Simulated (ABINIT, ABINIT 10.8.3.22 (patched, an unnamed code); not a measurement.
## A GW chain in ABINIT: SiC (Moissanite)

How does a plane-wave GW calculation on SiC (Moissanite) run from the first input to the gap?

Method: LDA and many-body steps on it, plane waves, in ABINIT 10.8.3.22 (patched build).

**Experimental background.**

- Gap 3.33 eV: band gap at cryogenic temperature; bulk crystal (literature value) (quoted in “Silicon carbide diodes for neutron detection”, 2020, arxiv:2009.14696).

This is a report of a sequence of runs, with most program output left out.

**1. Set-up**

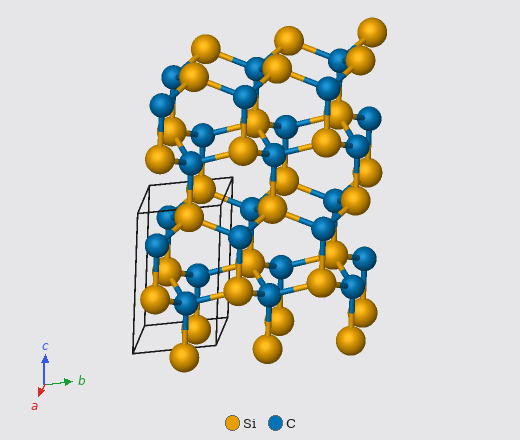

The starting structure, seen slightly off an axis (silicon orange, carbon blue). 2×3×2 cells are drawn. Some periodic images of atoms are drawn too.

Structure file:

```cif
data_structure
_symmetry_space_group_name_H-M 'P6_3mc'
_symmetry_Int_Tables_number 186
_cell_length_a 3.0760
_cell_length_b 3.0760
_cell_length_c 5.0480
_cell_angle_alpha 90.000
_cell_angle_beta 90.000
_cell_angle_gamma 120.000
_cell_volume 41.36
loop_
_atom_site_label
_atom_site_type_symbol
_atom_site_symmetry_multiplicity
_atom_site_Wyckoff_symbol
_atom_site_fract_x
_atom_site_fract_y
_atom_site_fract_z
_atom_site_occupancy
Si1 Si 2 b 0.33333 0.66667 0.00000 1
C1 C 2 b 0.33333 0.66667 0.38500 1
```

The cell and positions come from the Crystallography Open Database and are kept as given unless a step says otherwise.

**2. Ground state**

This step: ABINIT 10.8.3.22 (patched build); DFT, LDA, plane waves, norm-conserving pseudopotentials.

The ground-state density comes first.

Input file run.abi:

```
acell 3*1.0 Angstrom
rprim 
  3.075999999976 0.000000000005 0.000000000000
  -1.537999999993 2.663894142018 0.000000000000
  0.000000000000 0.000000000000 5.048000000000
ntypat 2
znucl 14 6
natom 4
typat 1 1 2 2
xred 
  0.333333333333 0.666666666667 0.000000000000
  0.666666666667 0.333333333333 0.500000000000
  0.333333333333 0.666666666667 0.385000000000
  0.666666666667 0.333333333333 0.885000000000
pp_dirpath "pseudos"
pseudos "Si.upf, C.upf"
ecut 37
ngkpt 6 6 4
nshiftk 1
shiftk 0 0 0
kptopt 1
chksymbreak 0
nband 14
occopt 1
tolvrs 1e-10
nstep 60
prtwf 0
optforces 0
optstress 0
indata_prefix "in"
outdata_prefix "out"
tmpdata_prefix "tmp"
```

The run is started by

```
abinit run.abi > log
```

Wall time 33 s (1 MPI rank of Arm Neoverse N1, shared host); peak memory 0.07 GiB.

Numbers from this step:

```
total energy               : -561.3949 eV
gap                        : 2.222 eV
k of the valence top       : 0, 0, 0
k of the conduction bottom : 0.3333, 0.3333, 0
least direct gap           : 3.994 eV
```

The gap is indirect, with the least direct gap 1.77 eV higher.

**3. Bands along the symmetry lines**

The cheap functional maps the bands first; the places of the edges decide which points the dearer methods must see.

Input file run.abi:

```
acell 3*1.0 Angstrom
rprim 
  3.075999999976 0.000000000005 0.000000000000
  -1.537999999993 2.663894142018 0.000000000000
  0.000000000000 0.000000000000 5.048000000000
ntypat 2
znucl 14 6
natom 4
typat 1 1 2 2
xred 
  0.333333333333 0.666666666667 0.000000000000
  0.666666666667 0.333333333333 0.500000000000
  0.333333333333 0.666666666667 0.385000000000
  0.666666666667 0.333333333333 0.885000000000
pp_dirpath "pseudos"
pseudos "Si.upf, C.upf"
ecut 37
iscf -2
irdden 1
kptopt 0
nkpt 75
kpt 
  0.00000000 0.00000000 0.00000000
  0.06250000 0.00000000 0.00000000
  0.12500000 0.00000000 0.00000000
  0.18750000 0.00000000 0.00000000
  0.25000000 0.00000000 0.00000000
  0.31250000 0.00000000 0.00000000
  0.37500000 0.00000000 0.00000000
  0.43750000 0.00000000 0.00000000
  0.50000000 0.00000000 0.00000000
  0.47916667 0.04166667 0.00000000
  0.45833333 0.08333333 0.00000000
  0.43750000 0.12500000 0.00000000
  0.41666666 0.16666666 0.00000000
  0.39583333 0.20833333 0.00000000
  0.37500000 0.25000000 0.00000000
  0.35416666 0.29166666 0.00000000
  0.33333333 0.33333333 0.00000000
  0.29166666 0.29166666 0.00000000
  0.25000000 0.25000000 0.00000000
  0.20833333 0.20833333 0.00000000
  0.16666666 0.16666666 0.00000000
  0.12500000 0.12500000 0.00000000
  0.08333333 0.08333333 0.00000000
  0.04166667 0.04166667 0.00000000
  0.00000000 0.00000000 0.00000000
  0.00000000 0.00000000 0.06250000
  0.00000000 0.00000000 0.12500000
  0.00000000 0.00000000 0.18750000
  0.00000000 0.00000000 0.25000000
  0.00000000 0.00000000 0.31250000
  0.00000000 0.00000000 0.37500000
  0.00000000 0.00000000 0.43750000
  0.00000000 0.00000000 0.50000000
  0.06250000 0.00000000 0.50000000
  0.12500000 0.00000000 0.50000000
  0.18750000 0.00000000 0.50000000
  0.25000000 0.00000000 0.50000000
  0.31250000 0.00000000 0.50000000
  0.37500000 0.00000000 0.50000000
  0.43750000 0.00000000 0.50000000
  0.50000000 0.00000000 0.50000000
  0.47916667 0.04166667 0.50000000
  0.45833333 0.08333333 0.50000000
  0.43750000 0.12500000 0.50000000
  0.41666666 0.16666666 0.50000000
  0.39583333 0.20833333 0.50000000
  0.37500000 0.25000000 0.50000000
  0.35416666 0.29166666 0.50000000
  0.33333333 0.33333333 0.50000000
  0.29166666 0.29166666 0.50000000
  0.25000000 0.25000000 0.50000000
  0.20833333 0.20833333 0.50000000
  0.16666666 0.16666666 0.50000000
  0.12500000 0.12500000 0.50000000
  0.08333333 0.08333333 0.50000000
  0.04166667 0.04166667 0.50000000
  0.00000000 0.00000000 0.50000000
  0.50000000 0.00000000 0.50000000
  0.50000000 0.00000000 0.43750000
  0.50000000 0.00000000 0.37500000
  0.50000000 0.00000000 0.31250000
  0.50000000 0.00000000 0.25000000
  0.50000000 0.00000000 0.18750000
  0.50000000 0.00000000 0.12500000
  0.50000000 0.00000000 0.06250000
  0.50000000 -0.00000000 0.00000000
  0.33333333 0.33333333 0.50000000
  0.33333333 0.33333333 0.43750000
  0.33333333 0.33333333 0.37500000
  0.33333333 0.33333333 0.31250000
  0.33333333 0.33333333 0.25000000
  0.33333333 0.33333333 0.18750000
  0.33333333 0.33333333 0.12500000
  0.33333333 0.33333333 0.06250000
  0.33333333 0.33333333 0.00000000
istwfk *1
nband 15
nbdbuf 2
tolwfr 1e-08
nstep 40
prtwf 0
prtvol 0
indata_prefix "in"
outdata_prefix "out"
tmpdata_prefix "tmp"
```

The run is started by

```
abinit run.abi > log
```

The job ended after 71 s (1 MPI rank; peak memory 0.11 GiB).

Numbers from this step:

| Quantity | Value |
| --- | --- |
| gap | 2.222 eV |
| k of the valence top | 0, 0, 0 |
| k of the conduction bottom | 0.3333, 0.3333, 0 |
| least direct gap | 3.994 eV |

The gap is 2.222 eV, as in the run before at this level.

Electronic bands along the path, in eV, zero at the top of the highest filled band; v1 is the highest filled band, c1 the lowest empty one:

```tsv
point	v4	v3	v2	v1	c1	c2	c3	c4
Γ	-1.56	-0.27	-0.27	0.00	4.58	6.03	6.41	6.41
M	-5.45	-3.55	-3.29	-1.49	2.50	4.13	6.68	7.14
K	-6.49	-4.13	-4.05	-4.05	2.22	7.86	8.55	8.55
Γ	-1.56	-0.27	-0.27	0.00	4.58	6.03	6.41	6.41
A	-0.96	-0.96	-0.96	-0.96	5.65	5.65	7.08	7.08
L	-2.69	-2.69	-2.34	-2.34	3.11	3.11	4.90	4.90
H	-5.89	-5.89	-1.76	-1.76	4.77	4.77	5.87	5.87
A	-0.96	-0.96	-0.96	-0.96	5.65	5.65	7.08	7.08
jump to L	-2.69	-2.69	-2.34	-2.34	3.11	3.11	4.90	4.90
M	-5.45	-3.55	-3.29	-1.49	2.50	4.13	6.68	7.14
jump to H	-5.89	-5.89	-1.76	-1.76	4.77	4.77	5.87	5.87
K	-6.49	-4.13	-4.05	-4.05	2.22	7.86	8.55	8.55
```

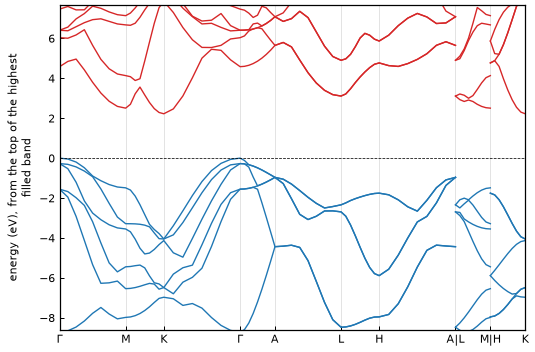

Electronic bands along the path; lines of filled and empty bands in two colours.

**4. Empty states on the mesh, 3×3×2 mesh, 143 bands**

The sums over transitions need many empty states on a uniform mesh; this step solves for them.

Input file run.abi:

```
acell 3*1.0 Angstrom
rprim 
  3.075999999976 0.000000000005 0.000000000000
  -1.537999999993 2.663894142018 0.000000000000
  0.000000000000 0.000000000000 5.048000000000
ntypat 2
znucl 14 6
natom 4
typat 1 1 2 2
xred 
  0.333333333333 0.666666666667 0.000000000000
  0.666666666667 0.333333333333 0.500000000000
  0.333333333333 0.666666666667 0.385000000000
  0.666666666667 0.333333333333 0.885000000000
pp_dirpath "pseudos"
pseudos "Si.upf, C.upf"
ecut 37
ngkpt 3 3 2
nshiftk 1
shiftk 0 0 0
kptopt 1
chksymbreak 0
iscf -2
irdden 1
istwfk *1
nband 143
nbdbuf 12
tolwfr 1e-09
nstep 60
prtvol 0
indata_prefix "in"
outdata_prefix "out"
tmpdata_prefix "tmp"
```

The run is started by

```
abinit run.abi > log
```

Run time: 1.8 min. Hardware: 1 MPI rank; peak memory 0.1 GiB.

Numbers from this step:

- gap: 2.222 eV
- k of the valence top: 0, 0, 0
- k of the conduction bottom: 0.3333, 0.3333, 0
- least direct gap: 4.311 eV
- k points computed: 6
- lowest point of the top converged band, above the valence top: 101.6631 eV

On this mesh the gap is 2.222 eV.

**5. Screening, 3×3×2 mesh, 131 bands, screening to 217.7 eV**

The RPA dielectric matrix is built and inverted for each q.

This step: RPA screening on LDA, plane waves, norm-conserving pseudopotentials.

Edit run.abi of step 4 so:

```diff
@@ -22,10 +22,11 @@
 chksymbreak 0
-iscf -2
-irdden 1
 istwfk *1
-nband 143
-nbdbuf 12
-tolwfr 1e-09
-nstep 60
-prtvol 0
+occopt 1
+irdwfk 1
+optdriver 3
+nband 131
+ecuteps 8
+inclvkb 2
+awtr 1
+symchi 1
 indata_prefix "in"
```

The run is started by

```
abinit run.abi > log
```

Elapsed: 62 s, on 1 MPI rank; peak memory 0.37 GiB.

This step gave:

| Property | Result |
| --- | --- |
| ε∞ with local fields, on this mesh, along the program's q direction | 8.797 |
| the same without local fields | 9.639 |
| plasma frequency | 23.09 eV |
| plane waves in the screening matrix | 313 |

Local fields lower ε∞ by 9 %. On a Γ-centred mesh this coarse the value itself is usually too large, while a short band sum pulls it down.

**6. Self-energy, 3×3×2 mesh, 131 bands, screening to 217.7 eV**

The self-energy is evaluated for the states that the input lists, and the levels follow from it, in one-shot runs by the linearised quasiparticle equation.

This step: G0W0 on LDA, plane waves, norm-conserving pseudopotentials.

Edit run.abi of step 5 so:

```diff
@@ -25,8 +25,19 @@
 irdwfk 1
-optdriver 3
+optdriver 4
 nband 131
+gwcalctyp 0
+ecutsigx 37
+symsigma 1
+nkptgw 3
+kptgw 
+  0.0000000000 0.0000000000 0.0000000000
+  0.3333333333 0.3333333333 0.0000000000
+  0.3333333333 0.0000000000 0.0000000000
+bdgw 
+  6 10
+  7 10
+  7 10
 ecuteps 8
-inclvkb 2
-awtr 1
-symchi 1
+irdscr 1
+ppmodel 1
 indata_prefix "in"
```

The run is started by

```
abinit run.abi > log
```

It took 1.9 min on 1 MPI rank; peak memory 0.4 GiB.

This step gave:

| Property | Result |
| --- | --- |
| G0W0 gap on the points computed | 2.961 eV |
| starting gap on the mesh | 2.222 eV |
| k of the valence top | 0, 0, 0 |
| k of the conduction bottom | 0.3333, 0.3333, 0 |
| Z at the valence top | 0.796 |
| Z at the conduction bottom | 0.827 |
| least direct G0W0 gap on the computed points | 5.328 eV |

The gap on the mesh goes from 2.22 eV to 2.96 eV, a correction of +0.74 eV.

Limits: finite bands, cutoff and mesh; coarse k mesh. v1 is the top filled band, c1 the lowest empty one. Levels before and after the correction, in eV, zero at the valence-band top of each column:

```tsv
	conduction bottom	valence top
Kohn-Sham	2.22	0.00
G0W0	2.96	0.00
```

```tsv
	level	energy (eV)
Kohn-Sham	Γ v3-v2	-0.273
Kohn-Sham	Γ v1	0.000
Kohn-Sham	Γ c1	4.582
Kohn-Sham	Γ c2	6.034
Kohn-Sham	(0.333 0.333 0) v2-v1	-4.051
Kohn-Sham	(0.333 0.333 0) c1	2.222
Kohn-Sham	(0.333 0.333 0) c2	7.861
G0W0	Γ v3-v2	-0.386
G0W0	Γ v1	0.000
G0W0	Γ c1	5.412
G0W0	Γ c2	6.774
G0W0	(0.333 0.333 0) v2-v1	-4.377
G0W0	(0.333 0.333 0) c1	2.961
G0W0	(0.333 0.333 0) c2	8.905
```

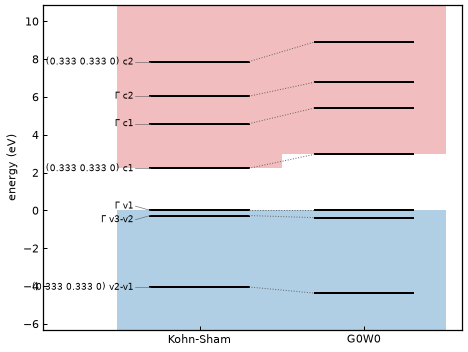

Levels before and after the correction. Shaded: valence and conduction bands.

**7. Where the time went**

Times are wall times on 1 MPI rank of Arm Neoverse N1, shared host, good to a factor of about two.

```tsv
step	time	share	memory (GiB)
ground state	33 s	9 %	0.07
bands along the symmetry lines	71 s	18 %	0.11
empty states on the mesh	1.8 min	28 %	0.1
screening	62 s	16 %	0.37
self-energy	1.9 min	29 %	0.4
```

**8. Results**

* LDA gap: 2.22 eV, indirect
* G0W0 gap on the mesh: 2.96 eV
* GW settings: 3×3×2 mesh, 131 bands, screening to 217.7 eV, Godby-Needs plasmon pole
* known limits: not at the basis limit; coarse k mesh

G0W0 moves the gap on the mesh from 2.22 eV to 2.96 eV (+0.74 eV), with Z of 0.80 and 0.83 at the edges. Local fields lower the RPA ε∞ on this mesh from 9.64 to 8.80; a Γ-centred mesh this coarse tends to raise both, most where the direct gap is narrow, while a short band sum lowers them. Only 3 of the mesh's irreducible points were corrected, so a valley elsewhere could overtake. Against experiment, by G0W0@LDA: the gap of 2.96 eV lies −0.37 eV from the measured 3.33 eV (kind not stated, quoted 2020). The calculation has static nuclei and no excitons; a measured gap holds zero-point and thermal motion, which mostly lowers it. Bands and cutoff are finite, so the gap is not at the basis limit. The miss can reach some tenths of an eV and take either sign; the mesh is an error of its own. In the G0W0 run levels were corrected at 3 k points alone, so a gap called «on the mesh» is the least over those, and an edge elsewhere would be missed. The 3×3×2 mesh is coarse for this cell, which bears on the long-range parts of exchange and screening.

[Paths, hosts, dates, memory and timing lines, banners, echoed tables and standing remarks are left out of the program output.]

[Logs are printed without paths, hosts, clocks, repeated set-up lines and the standing remarks that a program may print on its own settings, such as how far it seeks lower states.]

[Runs of the session that timed out or met a known fault of the program may be left out.]

[Hosts, paths, dates, database ids (printed as entryN), source tags and the programs' standing remarks are cut or masked in the printed files.]

[G0W0 gaps are taken among the corrected bands and points alone; a level outside them can change the order at an edge.]

[Where the unnamed code stands beside ABINIT at settings called matched, ABINIT's density can come from a denser mesh and the files from another edition; pairs whose starting gaps differed by over 0.03 eV were left out, so agreement reads better than it is.]
